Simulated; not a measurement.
## The vacancy V_As in Sr4As2O (I4/mmm) at charge +2

How does the lattice of Sr4As2O (I4/mmm) respond to V_As at charge +2, and which states lie at the filling edge? The model is a cell of 42 host atoms with 1 As taken out.

Calculated with an electronic-structure code; plane-wave PAW DFT, PBEsol; relaxation and single points of a defect supercell at fixed charge in a uniform background.

### Step 1. Set-up

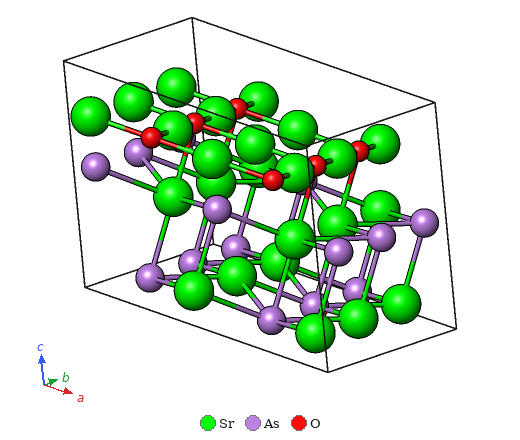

The starting structure, seen slightly off an axis (strontium green, arsenic purple, oxygen red). Some periodic images of atoms are drawn too.

The cell holds 41 atoms: 24 Sr, 11 As and 6 O. Its edges and angles: a = 9.607 Å, b = 14.411 Å, c = 8.780 Å, α = 105.9°, β = 105.9°, γ = 90.0°. It derives from Sr4As2O (space group I4/mmm). Nearest the centre at fractional (0.432, 0.621, 0.728): Sr8 at 3.09 Å, Sr31 at 3.26 Å, Sr37 at 3.26 Å, Sr16 at 3.26 Å, Sr38 at 3.26 Å, Sr36 at 3.45 Å, Sr29 at 3.45 Å, Sr15 at 3.45 Å. The cell carries charge +2.

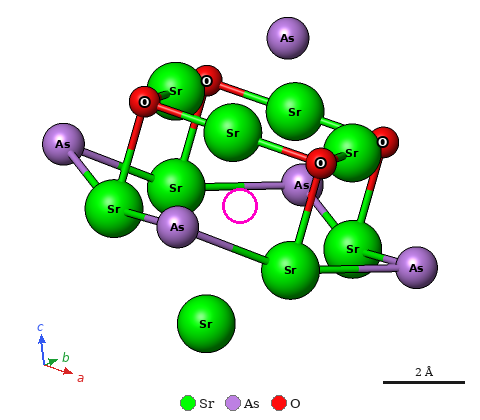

The atoms within 5 Å of the centre. A ring marks the centre wherever it is empty. Bonds to atoms that aren't drawn are left out.

Known beforehand: the electronic dielectric constant, (8.33, 8.33, 7.51), and the static one, (30.63, 30.63, 192.87), computed on the host (DFPT, PBEsol).

The cell's shortest repeat is 8.8 Å.

Spin is on, and the cell's moment is fixed at 1 μB.

### Step 2. Relaxation, PBEsol

The atoms start from small random displacements. Forces are taken at the zone centre alone. The cell holds 2 electrons fewer than the neutral one, with a uniform background that keeps it neutral on the whole. The electron count is odd, so at least one spin is unpaired; this run locks the moment at 1 μB.

The input, qp2_M1.relax/input.yaml:

```yaml
crystal:
  lattice:
    - [0.0, -9.60748394, 0.0]
    - [14.41122591, 0.0, 0.0]
    - [-2.40187098, 2.40187098, 8.09618905]
  atoms:
    - { symbol: Sr, position: [0.33660368, 0.22440245, 0.34641471] }
    - { symbol: Sr, position: [0.16339632, 0.10893088, 0.65358529] }
    - { symbol: Sr, position: [0.25, 0.0, 0.0] }
    - { symbol: Sr, position: [0.0, 0.16666667, 0.0] }
    - { symbol: As, position: [0.43206069, 0.28804046, 0.72824274] }
    - { symbol: As, position: [0.06793931, 0.04529288, 0.27175726] }
    - { symbol: O, position: [0.25, 0.16666667, 0.0] }
    - { symbol: Sr, position: [0.33660368, 0.55773578, 0.34641471] }
    - { symbol: Sr, position: [0.16339632, 0.44226422, 0.65358529] }
    - { symbol: Sr, position: [0.25, 0.33333333, 0.0] }
    - { symbol: Sr, position: [0.0, 0.5, 0.0] }
    - { symbol: As, position: [0.06793931, 0.37862621, 0.27175726] }
    - { symbol: O, position: [0.25, 0.5, 0.0] }
    - { symbol: Sr, position: [0.33660368, 0.89106912, 0.34641471] }
    - { symbol: Sr, position: [0.16339632, 0.77559755, 0.65358529] }
    - { symbol: Sr, position: [0.25, 0.66666667, 0.0] }
    - { symbol: Sr, position: [0.0, 0.83333333, 0.0] }
    - { symbol: As, position: [0.43206069, 0.95470712, 0.72824274] }
    - { symbol: As, position: [0.06793931, 0.71195954, 0.27175726] }
    - { symbol: O, position: [0.25, 0.83333333, 0.0] }
    - { symbol: Sr, position: [0.83660368, 0.22440245, 0.34641471] }
    - { symbol: Sr, position: [0.66339632, 0.10893088, 0.65358529] }
    - { symbol: Sr, position: [0.75, 0.0, 0.0] }
    - { symbol: Sr, position: [0.5, 0.16666667, 0.0] }
    - { symbol: As, position: [0.93206069, 0.28804046, 0.72824274] }
    - { symbol: As, position: [0.56793931, 0.04529288, 0.27175726] }
    - { symbol: O, position: [0.75, 0.16666667, 0.0] }
    - { symbol: Sr, position: [0.83660368, 0.55773578, 0.34641471] }
    - { symbol: Sr, position: [0.66339632, 0.44226422, 0.65358529] }
    - { symbol: Sr, position: [0.75, 0.33333333, 0.0] }
    - { symbol: Sr, position: [0.5, 0.5, 0.0] }
    - { symbol: As, position: [0.93206069, 0.62137379, 0.72824274] }
    - { symbol: As, position: [0.56793931, 0.37862621, 0.27175726] }
    - { symbol: O, position: [0.75, 0.5, 0.0] }
    - { symbol: Sr, position: [0.83660368, 0.89106912, 0.34641471] }
    - { symbol: Sr, position: [0.66339632, 0.77559755, 0.65358529] }
    - { symbol: Sr, position: [0.75, 0.66666667, 0.0] }
    - { symbol: Sr, position: [0.5, 0.83333333, 0.0] }
    - { symbol: As, position: [0.93206069, 0.95470712, 0.72824274] }
    - { symbol: As, position: [0.56793931, 0.71195954, 0.27175726] }
    - { symbol: O, position: [0.75, 0.83333333, 0.0] }
  host:
    repeats: [2, 3, 1]
    atoms:
      - { symbol: Sr, position: [0.67320735, 0.67320735, 0.34641471] }
      - { symbol: Sr, position: [0.32679265, 0.32679265, 0.65358529] }
      - { symbol: Sr, position: [0.5, 0.0, 0.0] }
      - { symbol: Sr, position: [0.0, 0.5, 0.0] }
      - { symbol: As, position: [0.86412137, 0.86412137, 0.72824274] }
      - { symbol: As, position: [0.13587863, 0.13587863, 0.27175726] }
      - { symbol: O, position: [0.5, 0.5, 0.0] }
total_charge: 2
basis:
  ecutwfc: 420
  xc_grid: 2
hamiltonian:
  xc: pbesol
kpoints:
  mp_grid: { grid: [1, 1, 1] }
magnetization:
  spin_polarized: true
  initial_magnetization: 1
  spin_locking: { lock_magnetization: hard }
scf:
  occupations: { method: fixed }
  max_iter: 80
output:
  forces: true
  charged_corrections:
    epsilon: [8.33, 8.33, 7.51]
    static_epsilon: [30.63, 30.63, 192.87]
    defect_position: [0.432087, 0.621391, 0.728348]
relax:
  f_tol: 0.02
  max_steps: 80
  random_displacement: { seed: 2731 }
checkpoint:
  write: "../qp2_M1.relax.run"
  compress: false
  write_wavefunctions: true
  write_every: 100000
```

Launch:

```console
> dft run input.yaml --threads 4 --pin off --max-ram 6594MiB --backend cpu --events-out ev --progress --plain --runs-dir out
```

Numbers of over 12 decimals in the logs are rounded to 6 here.

What it wrote:

```text
[... repeated set-up lines and file paths are left out, and long positions are rounded to six places ...]
Engine: dft, aarch64-unknown-linux-gnu
Pseudopotentials: kind: paw
Pseudopotential: Sr, paw, valence charge 10, recommended cutoff 420 eV (normal), Sr.paw
Pseudopotential: As, paw, valence charge 15, recommended cutoff 420 eV (normal), As.paw
Pseudopotential: O, paw, valence charge 6, recommended cutoff 420 eV (normal), O.paw
Functional definition: PBEsol
  exchange = pbesol_x
  correlation = pbesol_c
Crystal: 41 atoms, lattice volume = 1120.963 Å³
Basis set: ecut = 420 eV, 21917 PW (Γ), exchange–correlation on 144×200×120 points (8 copies of the dense FFT grid, shifted against one another)
Bands: 264, of which v1, the nominal top of the filled ones, is band 220 counted from 1 (219 counted from 0)
Symmetry: 1 space group operations
k-points: 1
Non-local potential: Sr, projectors of the file, l = 0: 3, l = 1: 2, l = 2: 2
Non-local potential: As, projectors of the file, l = 0: 2, l = 1: 2, l = 2: 3, l = 3: 1
Non-local potential: O, projectors of the file, l = 0: 2, l = 1: 2, l = 2: 1
PAW form: soft (Blöchl's): semilocal exchange-correlation on the pseudo side does not see the compensation charge
PAW frozen core: Sr, regenerated for the run's functional, and the local potential with it (the file was generated under x = pbe(κ = 0.804, μ = 0.219515), c = pbe(β = 0.066725))
PAW frozen core: As, regenerated for the run's functional, and the local potential with it (the file was generated under x = pbe(κ = 0.804, μ = 0.219515), c = pbe(β = 0.066725))
PAW frozen core: O, regenerated for the run's functional, and the local potential with it (the file was generated under x = pbe(κ = 0.804, μ = 0.219515), c = pbe(β = 0.066725))
PAW one-centre angular grid: Sr, 110 points (default); XC on 64 Gauss nodes
PAW one-centre angular grid: As, 590 points (default); XC on 64 Gauss nodes
PAW one-centre angular grid: O, 110 points (default); XC on 64 Gauss nodes
Initial density: superposition of atomic densities (chi_scale 0.1, normalization cell, long waves kept (reshape's long-wave potential 0.33 eV rms))
Starting moments: Σ|m| = 1 μB on 41 of 41 sites
Initial wavefunctions: pseudopotential atomic-orbital guess
Functional: x = pbesol(κ = 0.804, μ = 0.123457), c = pbesol(β = 0.046)
SCF iter   1: F=—  HF=-140198.548310 eV  |F-HF|=—  |Δ(HF+E_count)|=         —  Δρ=3.64e-2 (↑3.49e-2 ↓3.64e-2)  dr2=6.07e1  dr2_m=3.72e-2  M=1.000 μB ∫|m|=1.016 μB  β_m=0.30  ethr=3.10e-3  ⟨swp⟩=8.0  Hψ=1730  notcnv=0  defer=84
preconditioner: auto → Resta (q_TF=auto, 2.334 Å⁻¹)  ε∞=5.8  [insulator: Δε(μ)=0.053 eV  Ē_g=5.684 eV  n_scr=242 (ndim 8)  ℏωp=12.4 eV  f_vac=0.000  ε∞_Penn≈5.8]
spin=Collinear: Resta preconditioning applied to the charge; magnetization (m = ρ↑ − ρ↓) channel mixes plain (no charge-response kernel on spin).
SCF iter   2: F=—  HF=-140187.955425 eV  |F-HF|=—  |Δ(HF+E_count)|=    1.06e1  Δρ=1.18e-2 (↑1.17e-2 ↓1.18e-2)  dr2=7.79e0  dr2_m=1.63e-2  M=1.000 μB ∫|m|=1.036 μB  β_m=0.34  ethr=3.10e-3  ⟨swp⟩=3.5  Hψ=1001  notcnv=0  defer=81
SCF iter   3: F=—  HF=-140186.667033 eV  |F-HF|=—  |Δ(HF+E_count)|=    1.29e0  Δρ=7.65e-3 (↑7.55e-3 ↓7.65e-3)  dr2=3.38e0  dr2_m=7.13e-3  M=1.000 μB ∫|m|=1.059 μB  β_m=0.63  ethr=1.78e-3  ⟨swp⟩=3.0  Hψ=594  notcnv=0  defer=85
SCF iter   4: F=—  HF=-140186.089460 eV  |F-HF|=—  |Δ(HF+E_count)|=   5.78e-1  Δρ=2.32e-3 (↑2.15e-3 ↓2.32e-3)  dr2=2.92e-1  dr2_m=3.10e-3  M=1.000 μB ∫|m|=1.105 μB  β_m=0.68  ethr=7.70e-4  ⟨swp⟩=4.5  Hψ=757  notcnv=0  defer=85
SCF iter   5: F=—  HF=-140186.103200 eV  |F-HF|=—  |Δ(HF+E_count)|=   1.37e-2  Δρ=1.25e-3 (↑1.22e-3 ↓1.25e-3)  dr2=7.25e-2  dr2_m=4.77e-4  M=1.000 μB ∫|m|=1.120 μB  β_m=0.72  ethr=6.66e-5  ⟨swp⟩=3.5  Hψ=878  notcnv=0  defer=85
SCF iter   6: F=—  HF=-140186.108490 eV  |F-HF|=—  |Δ(HF+E_count)|=   5.29e-3  Δρ=5.29e-4 (↑5.29e-4 ↓5.20e-4)  dr2=1.49e-2  dr2_m=2.92e-5  M=1.000 μB ∫|m|=1.129 μB  β_m=0.70  ethr=1.65e-5  ⟨swp⟩=3.5  Hψ=849  notcnv=0  defer=85
SCF iter   7: F=—  HF=-140186.108745 eV  |F-HF|=—  |Δ(HF+E_count)|=   2.55e-4  Δρ=1.60e-4 (↑1.46e-4 ↓1.60e-4)  dr2=1.97e-3  dr2_m=5.55e-6  M=1.000 μB ∫|m|=1.134 μB  β_m=0.79  ethr=3.39e-6  ⟨swp⟩=2.0  Hψ=741  notcnv=0  defer=85
SCF iter   8: F=—  HF=-140186.110285 eV  |F-HF|=—  |Δ(HF+E_count)|=   1.54e-3  Δρ=6.04e-5 (↑5.52e-5 ↓6.04e-5)  dr2=2.54e-4  dr2_m=2.38e-6  M=1.000 μB ∫|m|=1.135 μB  β_m=0.83  ethr=4.49e-7  ⟨swp⟩=2.0  Hψ=932  notcnv=0  defer=85
SCF iter   9: F=—  HF=-140186.110331 eV  |F-HF|=—  |Δ(HF+E_count)|=   4.62e-5  Δρ=3.24e-5 (↑2.93e-5 ↓3.24e-5)  dr2=5.73e-5  dr2_m=8.69e-7  M=1.000 μB ∫|m|=1.135 μB  β_m=0.75  ethr=5.79e-8  ⟨swp⟩=2.0  Hψ=802  notcnv=0  defer=85
SCF iter  10: F=—  HF=-140186.110329 eV  |F-HF|=—  |Δ(HF+E_count)|=   2.65e-6  Δρ=1.46e-5 (↑1.34e-5 ↓1.46e-5)  dr2=1.06e-5  dr2_m=2.30e-7  M=1.000 μB ∫|m|=1.135 μB  β_m=0.81  ethr=1.31e-8  ⟨swp⟩=2.0  Hψ=847  notcnv=0  defer=85
SCF iter  11: F=-140186.110327 eV  HF=-140186.110331 eV  |F-HF|=3.50e-6  |Δ(HF+E_count)|=   2.12e-6  Δρ=1.07e-5 (↑1.02e-5 ↓1.07e-5)  dr2=5.14e-6  dr2_m=3.75e-8  M=1.000 μB ∫|m|=1.135 μB  ethr=2.28e-9  ⟨swp⟩=4.0  Hψ=1428  notcnv=0
SCF 1 converged in 11 iterations: F = -140186.110327 eV  dr2 = 5.14e-6
  greatest PAW one-centre occupation: 0.999 electrons in one spin orbital (limit 2), on the As atom at site 31 (counted from 0), in its partial waves of l = 2
relax step   1: F+E_penalty+E_count = -140186.11032732 eV  Δ(F+E_penalty+E_count) = +0.000e0 eV  max|allowed force component| = 7.184e-1 eV/Å  Δτ_max = 0.0000 Å  (11 SCF iters, dr2 threshold 1.00e-5 eV, accepted)
[... the SCF cycles and remarks between the steps are left out from here to the last step ...]
relax step   2: F+E_penalty+E_count = -140187.04326816 eV  Δ(F+E_penalty+E_count) = -9.329e-1 eV  max|allowed force component| = 6.829e-1 eV/Å  Δτ_max = 0.1950 Å  (9 SCF iters, dr2 threshold 3.23e-5 eV, accepted)
relax step   3: F+E_penalty+E_count = -140187.13073425 eV  Δ(F+E_penalty+E_count) = -8.747e-2 eV  max|allowed force component| = 4.305e-1 eV/Å  Δτ_max = 0.2000 Å  (7 SCF iters, dr2 threshold 2.91e-5 eV, accepted)
relax step   4: F+E_penalty+E_count = -140187.28884289 eV  Δ(F+E_penalty+E_count) = -1.581e-1 eV  max|allowed force component| = 1.978e-1 eV/Å  Δτ_max = 0.0809 Å  (6 SCF iters, dr2 threshold 7.37e-5 eV, accepted)
relax step   5: F+E_penalty+E_count = -140187.43147411 eV  Δ(F+E_penalty+E_count) = -1.426e-1 eV  max|allowed force component| = 1.852e-1 eV/Å  Δτ_max = 0.1869 Å  (7 SCF iters, dr2 threshold 8.26e-6 eV, accepted)
[...]
relax step  12: F+E_penalty+E_count = -140187.54805793 eV  Δ(F+E_penalty+E_count) = -6.720e-3 eV  max|allowed force component| = 5.390e-2 eV/Å  Δτ_max = 0.1125 Å  (9 SCF iters, accepted)
relax step  13: F+E_penalty+E_count = -140187.54971792 eV  Δ(F+E_penalty+E_count) = -1.660e-3 eV  max|allowed force component| = 8.412e-2 eV/Å  Δτ_max = 0.0641 Å  (7 SCF iters, dr2 threshold 6.15e-7 eV, accepted)
relax step  14: F+E_penalty+E_count = -140187.54345914 eV  Δ(F+E_penalty+E_count) = +6.259e-3 eV  max|allowed force component| = 7.664e-2 eV/Å  Δτ_max = 0.0848 Å  (7 SCF iters, dr2 threshold 7.08e-6 eV, rejected (line search))
relax step  15: F+E_penalty+E_count = -140187.55309995 eV  Δ(F+E_penalty+E_count) = -3.382e-3 eV  max|allowed force component| = 3.720e-2 eV/Å  Δτ_max = 0.0306 Å  (9 SCF iters, accepted)
relax step  16: F+E_penalty+E_count = -140187.55259765 eV  Δ(F+E_penalty+E_count) = +5.023e-4 eV  max|allowed force component| = 3.437e-2 eV/Å  Δτ_max = 0.0348 Å  (8 SCF iters, rejected (line search))
relax step  17: F+E_penalty+E_count = -140187.55349167 eV  Δ(F+E_penalty+E_count) = -3.917e-4 eV  max|allowed force component| = 2.395e-2 eV/Å  Δτ_max = 0.0169 Å  (8 SCF iters, accepted)
SCF iter   1: F=—  HF=-140187.553421 eV  |F-HF|=—  |Δ(HF+E_count)|=         —  Δρ=2.87e-4 (↑2.87e-4 ↓2.84e-4)  dr2=3.70e-3  dr2_m=4.15e-6  M=1.000 μB ∫|m|=1.159 μB  β_m=0.30  ethr=8.43e-6  ⟨swp⟩=6.0  Hψ=1652  notcnv=0  defer=85
SCF iter   2: F=—  HF=-140187.552737 eV  |F-HF|=—  |Δ(HF+E_count)|=   6.84e-4  Δρ=1.98e-4 (↑1.98e-4 ↓1.96e-4)  dr2=1.55e-3  dr2_m=2.15e-6  M=1.000 μB ∫|m|=1.158 μB  β_m=0.57  ethr=8.43e-7  ⟨swp⟩=1.0  Hψ=588  notcnv=0  defer=85
SCF iter   3: F=—  HF=-140187.552338 eV  |F-HF|=—  |Δ(HF+E_count)|=   3.99e-4  Δρ=5.21e-5 (↑5.21e-5 ↓5.15e-5)  dr2=1.11e-4  dr2_m=7.66e-8  M=1.000 μB ∫|m|=1.158 μB  β_m=0.57  ethr=3.53e-7  ⟨swp⟩=2.0  Hψ=730  notcnv=0  defer=85
SCF iter   4: F=—  HF=-140187.552368 eV  |F-HF|=—  |Δ(HF+E_count)|=   3.05e-5  Δρ=2.19e-5 (↑2.19e-5 ↓2.18e-5)  dr2=1.91e-5  dr2_m=1.32e-8  M=1.000 μB ∫|m|=1.158 μB  β_m=0.58  ethr=2.53e-8  ⟨swp⟩=2.0  Hψ=734  notcnv=0  defer=80
SCF iter   5: F=—  HF=-140187.553469 eV  |F-HF|=—  |Δ(HF+E_count)|=   1.10e-3  Δρ=5.52e-6 (↑5.52e-6 ↓5.37e-6)  dr2=1.66e-6  dr2_m=1.48e-9  M=1.000 μB ∫|m|=1.158 μB  β_m=0.62  ethr=4.36e-9  ⟨swp⟩=2.0  Hψ=734  notcnv=0  defer=75
SCF iter   6: F=—  HF=-140187.553469 eV  |F-HF|=—  |Δ(HF+E_count)|=   2.27e-7  Δρ=2.23e-6 (↑2.21e-6 ↓2.23e-6)  dr2=2.35e-7  dr2_m=2.37e-10  M=1.000 μB ∫|m|=1.158 μB  β_m=0.69  ethr=3.79e-10  ⟨swp⟩=2.0  Hψ=588  notcnv=0  defer=75
SCF iter   7: F=-140187.553469 eV  HF=-140187.553469 eV  |F-HF|=1.92e-8  |Δ(HF+E_count)|=   5.89e-8  Δρ=1.04e-6 (↑1.04e-6 ↓1.03e-6)  dr2=5.33e-8  dr2_m=5.89e-11  M=1.000 μB ∫|m|=1.158 μB  ethr=2.28e-11  ⟨swp⟩=4.0  Hψ=1517  notcnv=0
SCF 18 converged in 7 iterations: F = -140187.553469 eV  dr2 = 5.33e-8
relax step  18: F+E_penalty+E_count = -140187.55346907 eV  Δ(F+E_penalty+E_count) = +2.260e-5 eV  max|allowed force component| = 1.788e-2 eV/Å  Δτ_max = 0.0141 Å  (7 SCF iters, accepted)
NSCF: frozen V_eff on 1 k-points
the band table was solved once a step of the walk had ended and its energy, with any forces and stress, was formed, with the checks that follow a solve (2426 applications of the Hamiltonian). They found nothing against the state; [...]
SCF converged after 7 iterations
Stability checked in part: among states of this total moment the steps that led to this state did not find it unstable. No probe was made; neither looks for a lower state of another moment (fixed_total_moment; see scf.lower_state_search)
Magnetization: 1.0000 μB (220.0000 up, 219.0000 down)
Absolute magnetization: 1.1584 μB (∫|ρ↑−ρ↓|, with the PAW one-centre terms)
Spin contamination: 0.0075 ħ² per cell (⟨S²⟩ above its minimum at these occupations)
Per-site moments (μB) at R_I (Å): [(0.000571707, 1.237110), (0.000795926, 1.041494), (0.00020141, 0.987713), [... 38 left out ...]
Free energy (F): -140187.553469 eV
Harris-Foulkes:  -140187.553469 eV  (|F-HF|=1.92e-8)
Internal energy: -140187.553469 eV  (E = F + TS)
E sigma→0 (E₀):  -140187.553469 eV
Fermi energy:    7.771247 (↑ 7.771247, ↓ 7.606344) eV
--- Per-component energies (eV) ---
  E_band       = -4902.993499
  E_kinetic    = 8079.909771
  E_local      = -42273.355993  (includes V_loc(G=0)·N_el)
  E_nonlocal   = -2181.342740
  E_hartree    = 17733.280426
  E_xc         = -5425.860875
  E_vxc        = -5314.737545  (∫ρ·V_xc dr)
  E_paw        = -84108.835764  (= ΣΔE_a)
  E_vpaw       = 1319.966960  (= ΣTr[D̂ρ^β])
  E_aug_tail   = 0.014534  (compensation charges beyond the density's cutoff)
  E_ewald      = -32025.429610
  E_core_change = 14.066781  (= ΣΔE_core)
  E_smearing   = -0.000000  (= −TS)
  E_closure    = 0.000000  (closes the sum)
  E_deformation_potential = 30.740939  (in the stress; not in F)
  Σ components = -140187.553469   (vs F -140187.553469, Δ=0.00e0)
--- Forces (eV/Å), atoms counted from 1 ---
  atom   1  Sr    -0.00416456     0.00156777    -0.00051498
  atom   2  Sr    -0.00367257     0.00142658    -0.00154785
  [... 5 atoms left out ...]
  atom   8  Sr     0.00308462     0.00264471    -0.00134400
  atom   9  Sr    -0.00003029     0.00539081    -0.00900157
  [... 5 atoms left out ...]
  atom  15  Sr    -0.00232510     0.00162751    -0.00565592
  atom  16  Sr    -0.00197602     0.00243578     0.00288121
  [... 12 atoms left out ...]
  atom  29  Sr     0.00119677    -0.00702218     0.00064394
  [... 1 atom left out ...]
  atom  31  Sr     0.00215792    -0.00772218    -0.00309981
  [... 2 atoms left out ...]
  atom  34  O     -0.00504756     0.01366807     0.00379974
  [... 1 atom left out ...]
  atom  36  Sr    -0.00363293    -0.00455912     0.00076176
  atom  37  Sr     0.00337971    -0.00890100     0.00096715
  atom  38  Sr     0.00064298    -0.00410794    -0.00212333
  [... 3 atoms left out ...]
  max |Σ_I F_I| component: 6.10e-5 eV/Å
--- Charged-cell corrections in eV (Makov–Payne, q = +2.000 e, ε = [30.630, 30.630, 192.870]) ---
  F (periodic)     = -140187.553469  (uncorrected; the corrections below are reported, never added to it)
  E_corr1          = +0.104707  (monopole, q²α_M/2ε̄L, of the cell on which ε is isotropic)
  F Makov-Payne    = -140187.448762  (F + E_corr1; no measured alignment; for a localised charge, not one spread in a band: unchecked)
  no potential alignment in this run, which stands beside a crystal: run the host's input off dft write-host-input, and read the two finished runs by dft place-levels (neither reads a slab, a wire or a sheet, whose cell leaves a vacuum)
--- Band table (eV) ---
  k-point 0 ↑: bands = ["-27.7734", "-27.2603", "-27.2581", "-27.2241", [... 256 left out ...] "11.8369", "11.8405", "11.8890", "11.9392"]
  k-point 0 ↓: bands = ["-27.7569", "-27.2601", "-27.2566", "-27.2228", [... 256 left out ...] "11.8649", "11.8916", "11.9390", "11.9650"]
--- Relaxed structure (18 steps of the walk, 14 accepted, 0 SCFs on fresh bases) ---
  F+E_penalty+E_count = -140187.55346907 eV   max|allowed force component| = 1.788e-2 eV/Å
  atoms:
    - { symbol: Sr, position: [0.333106, 0.238623, 0.364370] }
    - { symbol: Sr, position: [0.182590, 0.107691, 0.663821] }
    [... 5 atoms left out ...]
    - { symbol: Sr, position: [0.340655, 0.556272, 0.353781] }
    - { symbol: Sr, position: [0.136717, 0.429204, 0.659101] }
    [... 5 atoms left out ...]
    - { symbol: Sr, position: [0.147829, 0.793263, 0.660102] }
    - { symbol: Sr, position: [0.239429, 0.667034, 0.002108] }
    [... 12 atoms left out ...]
    - { symbol: Sr, position: [0.688296, 0.426460, 0.660149] }
    [... 1 atom left out ...]
    - { symbol: Sr, position: [0.501967, 0.494392, 0.005539] }
    [... 2 atoms left out ...]
    - { symbol: O, position: [0.740311, 0.494269, -0.034358] }
    [... 1 atom left out ...]
    - { symbol: Sr, position: [0.687879, 0.785434, 0.654289] }
    - { symbol: Sr, position: [0.762512, 0.667517, 0.007924] }
    - { symbol: Sr, position: [0.503924, 0.838614, 0.008739] }
    [... 3 atoms left out ...]
```

Wall time 3.7 min (4 threads of Arm Neoverse V1, shared host); peak memory 2 GiB; 15 min of CPU time.

(Continued in part 2 of 2.)

[Logs are printed without paths, hosts, clocks, repeated set-up lines and the standing remarks that a program may print on its own settings, such as how far it seeks lower states.]

[Hosts, paths, dates, database ids (printed as entryN), source tags and the programs' standing remarks are cut or masked in the printed files.]

[A defect's name tells the site on which it was built; relaxed atoms can leave that site.]

[For some hosts the program warned that the k-mesh of the response run may be too coarse for force constants and the static dielectric constant; such warnings are not shown here.]
